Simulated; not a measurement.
Single-point calculation, with input and output: BH2S2Cl

- system: BH2S2Cl
- method: RKS revPBE-D4/def2-TZVPP

The geometry comes from this level: PBE0-D4/def2-TZVP.

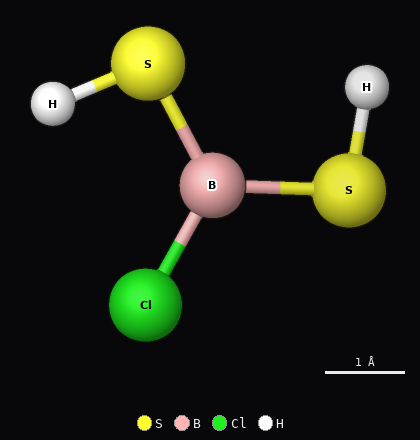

**Figure 1.** The input geometry (ball-and-stick view, seen at a tilt).

### Input file
```yaml
crystal:
  periodic: [false, false, false]
  atoms:
    - {symbol: S, position_ang: [-0.171343, 1.324810, -0.600054]}
    - {symbol: B, position_ang: [-0.129250, -0.364588, 0.006225]}
    - {symbol: S, position_ang: [1.125680, -0.907553, 1.168937]}
    - {symbol: Cl, position_ang: [-1.305650, -1.563576, -0.503952]}
    - {symbol: H, position_ang: [-1.247507, 1.179379, -1.389828]}
    - {symbol: H, position_ang: [1.770271, 0.267427, 1.272573]}
basis:
  gaussian: {orbitals: def2-TZVPP}
hamiltonian: {xc: {name: revPBE}, dispersion: d4}
output: {orbitals: {seedname: orbitals}}
```

Hardware: 4 threads of Arm Neoverse V1, 23 GiB of memory available, shared host.

Launch command:
```bash
dft run in.yaml --threads 4 --pin off --events-out ev --progress --plain --max-ram 10444MiB
```

### The program's output
```
Functional definition: revPBE
  name "revPBE"
  cite "Zhang & Yang, Phys. Rev. Lett. 80, 890 (1998) doi:10.1103/PhysRevLett.80.890"
  cite "Perdew, Burke & Ernzerhof, Phys. Rev. Lett. 77, 3865 (1996) doi:10.1103/PhysRevLett.77.3865"
  parameter kappa = 1.245
  parameter beta = 0.06672455060314922
  exchange = pbe_x(kappa = kappa, mu = beta*pi^2/3)
  correlation = pbe_c(beta = beta)
1149 factors; their error is unknown
mean field evaluation 1: about -34897.3755 eV, gradient 3.1e1 eV
mean field evaluation 2: about -34892.4718 eV, gradient 5.3e1 eV
mean field evaluation 4: about -34899.9949 eV, gradient 1.8e0 eV
mean field evaluation 8: about -34900.0021 eV, gradient 6.1e-2 eV
mean field evaluation 16: about -34899.9861 eV, gradient 7.3e-5 eV
mean field -34899.98608920 eV, -1282.5508327178 hartree, gradient 7.3e-5 eV, S^2 0.000000; 0 other end points of the search recorded, 0 dependent functions left out
reference -34899.98613094 eV, -1282.5508342517 hartree; 28, 28 occupied and 157, 157 virtual orbitals, 1149 factors
Total energy: -34900.51109279 eV, -1282.5701262439 hartree
```

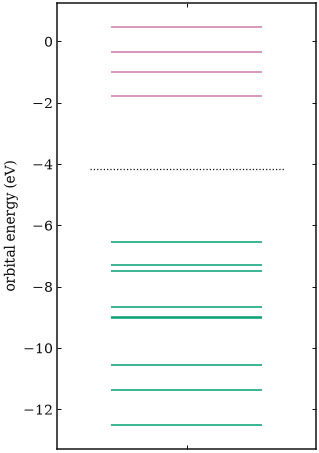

**Figure 2.** Orbital energies near the frontier; the dotted line parts filled from empty levels, and levels within 0.02 eV of each other stand side by side. Highest filled −6.53 eV, lowest empty −1.79 eV, 4.74 eV apart.

### Results in brief

```tsv
quantity	value
outcome	converged
total energy	−34900.5111 eV
mean-field energy	−34899.9861 eV
dispersion energy	−0.5250 eV
SCF solution under orbital rotations	stable
HOMO	−6.53 eV
LUMO	−1.79 eV
wall time	1.1 s (CPU time 4 s)
peak memory	0.23 GiB
```
